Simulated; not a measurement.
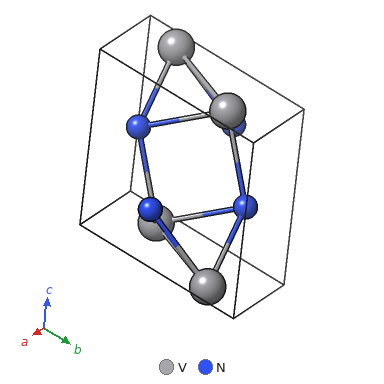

System: VN₂, space group I4/mcm (No. 140). The picture shows the cell.

Structure:
```xyz
6
Lattice="-2.1303 2.1303 2.4553 2.1303 -2.1303 2.4553 2.1303 2.1303 -2.4553" Properties=species:S:1:pos:R:3 pbc="T T T"
V     0.0000    0.0000    1.2276
V     0.0000    0.0000    3.6829
N     2.6171    0.4868    0.0000
N     1.6435    0.4868    2.4553
N    -0.4868    1.6435    2.4553
N     0.4868    1.6435    0.0000
```

How it was computed, with an electronic-structure code: all atoms of one element of a crystal moved along a line, all else fixed, by plane-wave density functional theory with PAW datasets, free energies less that of the undisturbed cell, pressure positive in compression; scalar-relativistic. Level: PBEsol, no spin polarisation.

- wave cutoff: 420 eV
- k mesh: 16×16×16
- occupations: Gaussian
- smearing width: 0.15 eV
- k shift: (0, 0, 0) (mesh steps)
- start: relaxed
- moved element: V
- direction: (1, 0, 0) (Cartesian unit vector)

What does the calculation give for the energy change, force along the direction (sum over moved atoms) and pressure against displacement? The displacement takes the values −0.500, −0.250, 0.000, 0.375 Å.

The energy rises on both sides of the starting structure, which is therefore a minimum along this path. The energy change is 4.76 eV/cell at displacement −0.500 Å and 2.79 eV/cell at 0.375 Å; the lowest computed point is at displacement 0.000 Å (0.00 eV/cell), and no other minimum shows among the points. The force along the direction (sum over moved atoms) falls from 17.4 eV/Å at displacement −0.500 Å to −14.0 eV/Å at 0.375 Å, and changes sign near 0.00 Å. The pressure goes from 49.0 GPa at displacement −0.500 Å to 28.6 GPa at 0.375 Å, not monotonically, with a low of 0.1 GPa at 0.000 Å.

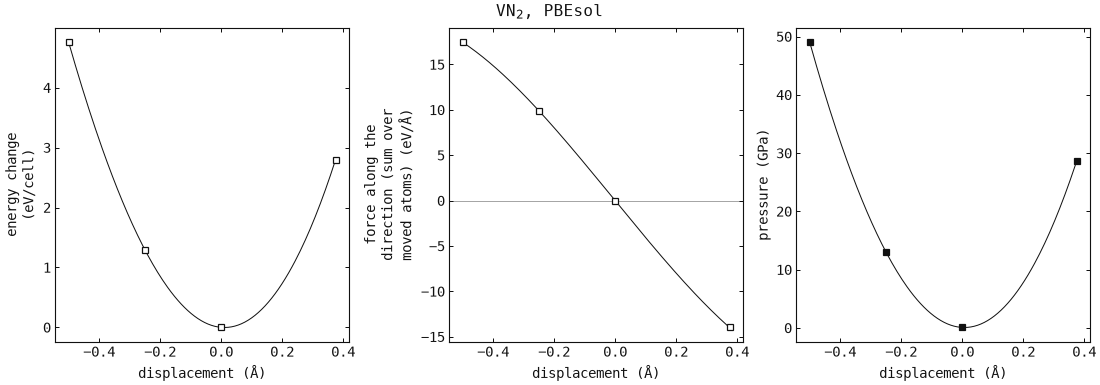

Run times: 4 of the runs behind this (PBEsol single point; inputs of 6 atoms) took 13 to 35 s of wall time each, on one thread of Intel Xeon 6975P-C (Granite Rapids). Launch command: `dft run input.yaml --threads 1 --pin off --max-ram 2560MiB --backend cpu --events-out ev --progress --plain --runs-dir out`. The hosts were shared with other jobs. The program was a development build.
